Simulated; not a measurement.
# CaMn2As2 (P-3m1): equation of state

Aim: the bulk modulus of CaMn2As2 (P-3m1) from energies at several volumes around the relaxed one, with shape and atoms relaxed at each.

Computed with an electronic-structure code (DFT PBE, scalar-relativistic, plane waves, PAW, unless a step's input says otherwise).

**What is known from experiment.**

Q: What is the crystal structure?
A: It is the trigonal $\mathrm{CaAl_2Si_2}$ type, space group $P\bar{3}m1$. Rietveld refinement of powder X-ray data from crushed Sn-flux crystals at room temperature gives $a = 4.2376(1)$ Å and $c = 7.0331(2)$ Å in the hexagonal setting, with a shortest Mn–Mn distance of $3.0112(2)$ Å [1].

Q: Where does it order magnetically?
A: The heat capacity of single crystals has a sharp anomaly at $62(3)$ K, taken as the Néel temperature [1]. $^{75}$As NMR on Sn-flux crystals also detects the transition at 62 K [2].

Q: What is the ordered state?
A: The compound is an antiferromagnetic insulator [1]. Broad, complex NMR spectra show a distribution of internal fields at the As site, and analysis of their shape gives a two-dimensional incommensurate state with Mn moments in the $ab$ plane [2]. A collinear calculation in a small commensurate cell therefore only approximates this ground state.

Q: What is the electric-field gradient at As?
A: In the paramagnetic state the quadrupole frequency, $\nu_Q = e^2QV_{zz}/2h$, falls from 1.70 MHz at 275 K to 0.70 MHz at 66 K; the spectra are well reproduced with $\eta = 0$ and the principal axis along $c$ [2]. With so large a change, the 275 K value is a poor target for a static calculation.

Q: What is the Debye temperature?
A: The low-temperature $T^3$ heat capacity of a single crystal gives $297(3)$ K, though antiferromagnetic spin waves could contribute to that term if their spectrum has no anisotropy gap [1]. The lattice value would then be higher.

Sources

[1] "Antiferromagnetism in trigonal SrMn2As2 and CaMn2As2 single crystals" (2016, arXiv:1605.02052)
[2] "Incommensurate and commensurate antiferromagnetic states in CaMn2As2 and SrMn2As2 revealed by 75As NMR" (2021, arXiv:2112.00836)

The runs below aren't set against these values.

### 1 Starting point

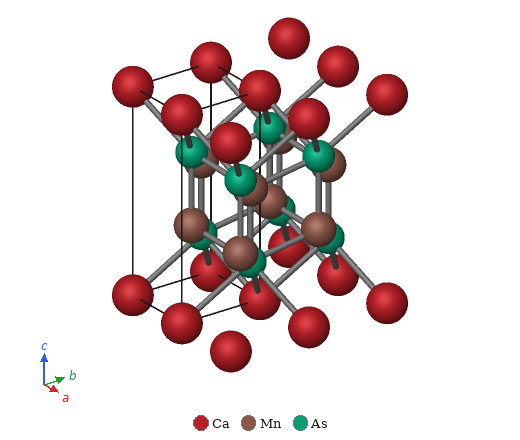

The starting structure, seen slightly off an axis (calcium red, manganese brown, arsenic teal). 2×2×1 cells are drawn. Atoms on the faces are drawn again on the opposite ones.

As a file:

```
Ca Mn As
1.0
     4.15460    0.00000    0.00000
    -2.07730    3.59799    0.00000
     0.00000    0.00000    6.95727
Ca Mn As
1 2 2
Cartesian
  0.0000 0.0000 0.0000
  0.0000 2.3987 4.2689
  2.0773 1.1993 2.6883
  2.0773 1.1993 5.1253
  0.0000 2.3987 1.8320
```

This cell comes from an earlier session at PBE: 20.800 Å³/atom at 0.01 GPa, on a 12×12×6 mesh. The large moments point both ways and cancel.

Volume factors to run: 0.980, 1.020, 0.960, 1.040.

### 2 At 0.980 of the relaxed volume

The input, input.yaml:

```yaml
crystal:
  lattice:
    - [4.1267143847, 0.0, 0.0]
    - [-2.0633571924, 3.5738394913, 0.0]
    - [0.0, 0.0, 6.9105787487]
  atoms:
    - { symbol: Ca, position: [0.0, 0.0, -1.1651e-06] }
    - { symbol: Mn, position: [0.3333333333, 0.6666666667, 0.6135951865], spin: 3.83 }
    - { symbol: Mn, position: [0.6666666667, 0.3333333333, 0.3864057023], spin: -3.83 }
    - { symbol: As, position: [0.6666666667, 0.3333333333, 0.7366844384] }
    - { symbol: As, position: [0.3333333333, 0.6666666667, 0.2633158379] }
basis:
  ecutwfc: 420
  ecutrho_ratio: 4
kpoints:
  mp_grid: { grid: [12, 12, 6] }
hamiltonian:
  xc: pbe
scf:
  occupations: { method: gaussian, width: 0.05 }
output:
  forces: true
  stress: true
  eigenvalues: true
  populations: true
magnetization:
  spin_polarized: true
relax:
  f_tol: 0.01
  max_steps: 40
  cell: { stress_tol: 0.1, fix: [volume] }
```

Launch:

```sh
$ dft run input.yaml --threads 4 --pin off --max-ram 10240MiB --backend cpu --events-out ev --progress --plain --runs-dir out
```

The log of the run:

```text
Warning: RAYON_NUM_THREADS=4 ignored (pool sized by the plan → 4); use --threads N
Engine: dft, x86_64-unknown-linux-gnu
Pseudopotentials: kind: paw
Pseudopotential: Ca, paw, valence charge 10, recommended cutoff 420 eV (normal), Ca.paw
Pseudopotential: Mn, paw, valence charge 15, recommended cutoff 420 eV (normal), Mn.paw
Pseudopotential: As, paw, valence charge 15, recommended cutoff 420 eV (normal), As.paw
Functional definition: PBE
  parameter kappa = 0.804
  parameter beta = 0.06672455060314922
  exchange = pbe_x(kappa = kappa, mu = beta*pi^2/3)
  correlation = pbe_c(beta = beta)
Crystal: 5 atoms, lattice volume = 101.919 Å³
Basis set: ecut = 420 eV, 1979 PW (Γ), exchange–correlation on 60×60×96 points (8 copies of the dense FFT grid, shifted against one another)
Bands: 47, of which v1, the nominal top of the filled ones, is band 35 counted from 1 (34 counted from 0)
Symmetry: 6 space group operations
Space group: P3m1 (ITA 156), of the structure as read, at distance tolerance 4.7e-5 Å
Magnetic group: BNS 164.87 (UNI 1317), of the structure as read, at distance tolerance 4.7e-5 Å
k-points: 100 of 864 (time reversal used)
Non-local potential: Ca, projectors of the file, l = 0: 3, l = 1: 2, l = 2: 2
Non-local potential: Mn, projectors of the file, l = 0: 3, l = 1: 2, l = 2: 3, l = 3: 1
Non-local potential: As, projectors of the file, l = 0: 2, l = 1: 2, l = 2: 3, l = 3: 1
PAW form: soft (Blöchl's): semilocal exchange-correlation on the pseudo side does not see the compensation charge
PAW one-centre angular grid: Ca, 110 points (default); XC on 64 Gauss nodes
PAW one-centre angular grid: Mn, 590 points (default); XC on 64 Gauss nodes
PAW one-centre angular grid: As, 590 points (default); XC on 64 Gauss nodes
Initial density: superposition of atomic densities (chi_scale 0.1, normalization cell, long waves kept (reshape's long-wave potential 0.07 eV rms))
Starting moments: Σ|m| = 7.66 μB on 2 of 5 sites
Starting magnetic order: antiferromagnet; an inversion exchanges its spin sublattices: spin-degenerate at every k-point
Initial wavefunctions: pseudopotential atomic-orbital guess
Functional: x = pbe(κ = 0.804, μ = 0.2195149727645171), c = pbe(β = 0.06672455060314922)
SCF iter   1: F=—  HF=-19329.469731 eV  |F-HF|=—  |Δ(HF+E_count)|=         —  Δρ=2.81e-2 (↑2.81e-2 ↓2.81e-2)  dr2=4.50e0  dr2_m=1.38e-1  M=-0.000 μB ∫|m|=7.937 μB  β_m=0.30  ethr=3.10e-3  ⟨swp⟩=7.3  Hψ=39509  notcnv=0  defer=30
Mixer restart at iter 1: flushing history
preconditioner: auto → Kerker (q_TF=auto, 2.563 Å⁻¹)  [metal: Δε(μ)=0.005 eV  Ē_g=6.271 eV  σ=0.050 eV  W_gap=0.06  n_scr=34 (ndim 8)  ℏωp=18.8 eV  f_vac=0.000  D(μ)=2.61/eV (n_scr^D=22)]
spin=Collinear: Kerker preconditioning applied to the charge; magnetization (m = ρ↑ − ρ↓) channel mixes plain (no charge-response kernel on spin).
SCF iter   2: F=—  HF=-19329.476105 eV  |F-HF|=—  |Δ(HF+E_count)|=   6.37e-3  Δρ=1.88e-2 (↑1.88e-2 ↓1.88e-2)  dr2=2.19e0  dr2_m=5.46e-2  M=-0.000 μB ∫|m|=7.948 μB  β_m=0.57  ethr=3.10e-3  ⟨swp⟩=2.1  Hψ=12146  notcnv=0  defer=1256
SCF iter   3: F=—  HF=-19329.663905 eV  |F-HF|=—  |Δ(HF+E_count)|=   1.88e-1  Δρ=6.31e-3 (↑6.31e-3 ↓6.31e-3)  dr2=2.27e-1  dr2_m=3.68e-3  M=0.000 μB ∫|m|=7.947 μB  β_m=0.69  ethr=3.10e-3  ⟨swp⟩=2.4  Hψ=14429  notcnv=0  defer=1256
SCF iter   4: F=—  HF=-19329.682760 eV  |F-HF|=—  |Δ(HF+E_count)|=         —  Δρ=6.10e-3 (↑6.10e-3 ↓6.10e-3)  dr2=4.46e-2  dr2_m=2.22e-2  M=-0.000 μB ∫|m|=7.853 μB  β_m=0.69  ethr=3.24e-4  ⟨swp⟩=3.1  Hψ=15287  notcnv=0  defer=1280
Mixer restart at iter 4: flushing history
SCF iter   5: F=—  HF=-19329.676410 eV  |F-HF|=—  |Δ(HF+E_count)|=   6.35e-3  Δρ=1.84e-3 (↑1.84e-3 ↓1.84e-3)  dr2=2.51e-2  dr2_m=5.49e-5  M=0.000 μB ∫|m|=7.879 μB  β_m=0.69  ethr=6.36e-5  ⟨swp⟩=2.4  Hψ=17336  notcnv=0  defer=1286
SCF iter   6: F=—  HF=-19329.673113 eV  |F-HF|=—  |Δ(HF+E_count)|=   3.30e-3  Δρ=1.89e-3 (↑1.89e-3 ↓1.89e-3)  dr2=1.13e-2  dr2_m=8.23e-4  M=-0.000 μB ∫|m|=7.872 μB  β_m=0.75  ethr=3.59e-5  ⟨swp⟩=2.0  Hψ=12546  notcnv=0  defer=1286
SCF iter   7: F=—  HF=-19329.673663 eV  |F-HF|=—  |Δ(HF+E_count)|=   5.51e-4  Δρ=6.87e-4 (↑6.87e-4 ↓6.86e-4)  dr2=2.35e-3  dr2_m=2.56e-4  M=-0.000 μB ∫|m|=7.891 μB  β_m=0.88  ethr=1.61e-5  ⟨swp⟩=2.0  Hψ=16728  notcnv=0  defer=1286
SCF iter   8: F=—  HF=-19329.674040 eV  |F-HF|=—  |Δ(HF+E_count)|=   3.77e-4  Δρ=3.14e-4 (↑3.14e-4 ↓3.12e-4)  dr2=3.77e-4  dr2_m=5.79e-5  M=-0.000 μB ∫|m|=7.891 μB  β_m=0.73  ethr=3.36e-6  ⟨swp⟩=2.0  Hψ=14598  notcnv=0  defer=1286
SCF iter   9: F=—  HF=-19329.673875 eV  |F-HF|=—  |Δ(HF+E_count)|=   1.66e-4  Δρ=1.89e-4 (↑1.89e-4 ↓1.89e-4)  dr2=1.39e-4  dr2_m=1.24e-5  M=-0.000 μB ∫|m|=7.893 μB  β_m=0.87  ethr=5.39e-7  ⟨swp⟩=2.0  Hψ=14162  notcnv=0  defer=1286
SCF iter  10: F=—  HF=-19329.673925 eV  |F-HF|=—  |Δ(HF+E_count)|=   5.01e-5  Δρ=4.92e-5 (↑4.87e-5 ↓4.92e-5)  dr2=1.57e-5  dr2_m=5.64e-7  M=-0.000 μB ∫|m|=7.889 μB  β_m=0.93  ethr=1.98e-7  ⟨swp⟩=2.0  Hψ=11630  notcnv=0  defer=1286
SCF iter  11: F=—  HF=-19329.673932 eV  |F-HF|=—  |Δ(HF+E_count)|=   7.67e-6  Δρ=2.87e-5 (↑2.65e-5 ↓2.87e-5)  dr2=4.64e-6  dr2_m=1.08e-8  M=0.000 μB ∫|m|=7.889 μB  β_m=0.97  ethr=2.24e-8  ⟨swp⟩=2.0  Hψ=11188  notcnv=0  defer=1286
SCF iter  12: F=—  HF=-19329.673932 eV  |F-HF|=—  |Δ(HF+E_count)|=   1.46e-7  Δρ=1.36e-5 (↑1.36e-5 ↓8.81e-6)  dr2=4.19e-7  dr2_m=1.91e-8  M=-0.000 μB ∫|m|=7.889 μB  β_m=0.83  ethr=6.63e-9  ⟨swp⟩=2.0  Hψ=11536  notcnv=0  defer=1286
SCF iter  13: F=—  HF=-19329.673932 eV  |F-HF|=—  |Δ(HF+E_count)|=   5.22e-8  Δρ=5.68e-6 (↑4.79e-6 ↓5.68e-6)  dr2=8.26e-8  dr2_m=4.13e-9  M=0.000 μB ∫|m|=7.889 μB  β_m=0.76  ethr=5.99e-10  ⟨swp⟩=2.0  Hψ=15955  notcnv=0  defer=1286
SCF iter  14: F=-19329.673932 eV  HF=-19329.673932 eV  |F-HF|=2.03e-9  |Δ(HF+E_count)|=   1.39e-8  Δρ=1.89e-6 (↑1.89e-6 ↓1.53e-6)  dr2=1.31e-8  dr2_m=1.18e-10  M=-0.000 μB ∫|m|=7.889 μB  ethr=1.18e-10  ⟨swp⟩=8.5  Hψ=41916  notcnv=0
SCF 1 converged in 14 iterations: F = -19329.673932 eV  dr2 = 1.31e-8
relax step   1: F+E_penalty+E_count = -19329.67393240 eV  Δ(F+E_penalty+E_count) = +0.000e0 eV  max|allowed force component| = 4.447e-2 eV/Å  Δτ_max = 0.0000 Å  P = +1.146 GPa  Ω = 101.919 Å³  fix = [volume]  reactions: volume +1.146 GPa  (14 SCF iters, dr2 threshold 1.00e-7 eV, accepted)
[... 15 lines left out ...]
relax step   2: F+E_penalty+E_count = -19329.67412382 eV  Δ(F+E_penalty+E_count) = -1.914e-4 eV  max|allowed force component| = 1.088e-2 eV/Å  Δτ_max = 0.0035 Å  P = +1.121 GPa  Ω = 101.919 Å³  energy of the carried Pulay correction = -1.297e-17 eV  fix = [volume]  reactions: volume +1.121 GPa  (8 SCF iters, dr2 threshold 1.24e-7 eV, accepted)
[... 12 lines left out ...]
relax step   3: F+E_penalty+E_count = -19329.67413853 eV  Δ(F+E_penalty+E_count) = -1.471e-5 eV  max|allowed force component| = 1.404e-4 eV/Å  Δτ_max = 0.0009 Å  P = +1.113 GPa  Ω = 101.919 Å³  energy of the carried Pulay correction = -3.242e-18 eV  fix = [volume]  reactions: volume +1.113 GPa  (8 SCF iters, dr2 threshold 7.39e-9 eV, accepted)
[... 10 lines left out ...]
relax step   4: F+E_penalty+E_count = -19329.67413851 eV  Δ(F+E_penalty+E_count) = +2.638e-8 eV  max|allowed force component| = 1.401e-4 eV/Å  Δτ_max = 0.0000 Å  P = +1.113 GPa  Ω = 101.919 Å³  fix = [volume]  reactions: volume +1.113 GPa  stress off target by 8.77e-4 GPa on what of the cell is left free  SCF on the basis re-selected at this cell (its energy is not comparable with the rows above)  (4 SCF iters)
basis re-selected at this cell: Δ(F+E_penalty+E_count) = +2.638e-8 eV, ΔP = +0.000 GPa vs the last step (what re-selecting the basis moved, of the pressure what is left beyond the Pulay correction that the steps carried, after the strain that the cell walked since its last selection, with what the two solves' SCF thresholds leave and, on support functions, any second-order correction that the steps lacked; it is no measure of the basis error at this ecutwfc). This SCF's stress stands 8.77e-4 GPa from its target on what of the cell is left free (relax.cell.stress_tol is 1.00e-1 GPa) and its largest allowed force component is 1.40e-4 eV/Å (relax.f_tol is 1.00e-2 eV/Å): within both
SCF converged after 4 iterations
Magnetization: 0.0000 μB (35.0000 up, 35.0000 down)
Absolute magnetization: 7.9091 μB (∫|ρ↑−ρ↓|, with the PAW one-centre terms)
Spin contamination: 3.8664 ħ² per cell (⟨S²⟩ above its minimum at these occupations)
Per-site moments (μB) at R_I (Å): [(-3.510038558450835e-8, 1.235569136135001), (3.428345815141279, 1.000522173727307), (-3.428345347217138, 1.0005222731109253), (-0.004054482554563458, 1.0005222731109253), (0.0040543424488505555, 1.000522173727307)]
Free energy (F): -19329.674139 eV
Harris-Foulkes:  -19329.674139 eV  (|F-HF|=4.73e-11)
Internal energy: -19329.672464 eV  (E = F + TS)
E sigma→0 (E₀):  -19329.673301 eV
Entropy (-TS):   -0.001674 eV (-0.335 meV/atom)
Fermi energy:    10.871935 eV
--- Per-component energies (eV) ---
  E_band       = -1162.601919
  E_kinetic    = 1091.863184
  E_local      = -9459.617557  (includes V_loc(G=0)·N_el)
  E_nonlocal   = -782.339537
  E_hartree    = 4408.921615
  E_xc         = -522.211055
  E_vxc        = -619.681171  (∫ρ·V_xc dr)
  E_paw        = -7137.314218  (= ΣΔE_a)
  E_vpaw       = -210.669783  (= ΣTr[D̂ρ^β])
  E_aug_tail   = -0.000008  (compensation charges beyond the density's cutoff)
  E_ewald      = -6928.974887
  E_smearing   = -0.001674  (= −TS)
  E_closure    = 0.000000  (closes the sum)
  Σ components = -19329.674139   (vs F -19329.674139, Δ=0.00e0)
--- Forces (eV/Å), atoms counted from 1 ---
  atom   1  Ca     0.00000000     0.00000000    -0.00000892
  atom   2  Mn     0.00000000     0.00000000     0.00014007
  atom   3  Mn    -0.00000000    -0.00000000    -0.00013415
  atom   4  As    -0.00000000    -0.00000000     0.00004449
  atom   5  As     0.00000000     0.00000000    -0.00004152
  max |Σ_I F_I| component: 3.28e-8 eV/Å
--- Stress (GPa, compression-positive) ---
        1.113124       0.000000      -0.000000
        0.000000       1.113124       0.000000
       -0.000000      -0.000000       1.111809
  P = ⅓ Tr σ = 1.1127 GPa (11.127 kbar)
--- Band table (eV; the first three rows and the last of 200) ---
  k-point 0 ↑: bands = ["-70.4440", "-66.6162", "-39.2716", "-39.2716", "-39.0480", "-35.4865", "-35.4204", "-35.4204", "-30.2619", "-24.3773", "-24.3773", "-24.3717", "-24.3710", "-24.3710", "-24.3593", "-24.3578", "-24.3578", "-24.3571", "-24.3571", "-11.3299", "-11.2697", "-11.2697", "-1.1555", "-0.0934", "5.7872", "6.9593", "6.9593", "7.3443", "7.7153", "7.7153", "8.9394", "8.9394", "10.2254", "11.0143", "11.0143", "11.7518", "11.7518", "12.6000", "12.8700", "13.4301", "13.4405", "13.4405", "13.8701", "13.8701", "14.5956", "14.9936", "14.9936"]
[... 3 lines left out ...]
--- Relaxed structure (3 steps of the walk, 3 accepted, 1 SCFs on fresh bases) ---
  F+E_penalty+E_count = -19329.67413851 eV   max|allowed force component| = 1.401e-4 eV/Å   (the final SCF, on the basis selected at the relaxed cell)
  cell:  # Å, volume = 101.9187 Å³
    - [4.126357169126128, 2.8865093284743097e-11, 1.3611842831683172e-33]
    - [-2.0631785845880617, 3.5735301335368352, -4.217052647034242e-33]
    - [2.279433540498245e-33, -6.838300621494735e-33, 6.911775287463817]
  atoms:
    - { symbol: Ca, position: [-7.489508584291856e-35, 4.3111727856989014e-35, 2.241050176018256e-7] }
    - { symbol: Mn, position: [0.3333333333333333, 0.6666666666666665, 0.6136034717883208] }
    - { symbol: Mn, position: [0.6666666666666666, 0.3333333333333333, 0.3863963987302196] }
    - { symbol: As, position: [0.6666666666666666, 0.3333333333333333, 0.7373205014385671] }
    - { symbol: As, position: [0.3333333333333333, 0.6666666666666665, 0.26267940393787503] }
--- Löwdin populations: 5 sites ---
  site symbol       q [e]    m [muB]
     0     Ca      8.4150     0.0000
     1     Mn     14.2703     3.7837
     2     Mn     14.2703    -3.7837
     3     As     16.1716     0.0304
     4     As     16.1716    -0.0304
  spilling = 0.010019 (of n_electrons = 70.000000)
```

It took 51 s on 4 threads of Intel Xeon 6975P-C (Granite Rapids), shared host; peak memory 1 GiB.

Relaxation path:

| step | energy from step 1 (meV/atom) | largest force component (eV/Å) | pressure (GPa) | volume (Å³/atom) |
| --- | --- | --- | --- | --- |
| 1 | 0.0 | 0.044 | 1.15 | 20.384 |
| 2 | 0.0 | 0.011 | 1.12 | 20.384 |
| 3 | 0.0 | 0.000 | 1.11 | 20.384 |
| 4 | 0.0 | 0.000 | 1.11 | 20.384 |

Step 1 is the start. Step 4 repeats the geometry before it on a plane-wave basis chosen anew for the final cell, which leaves the energy as it was.

Read off: volume 20.384 Å³/atom, pressure 1.11 GPa, metallic, moments in the atoms' spheres Mn 3.43, -3.43 μB.

(Continued in part 2 of 4.)
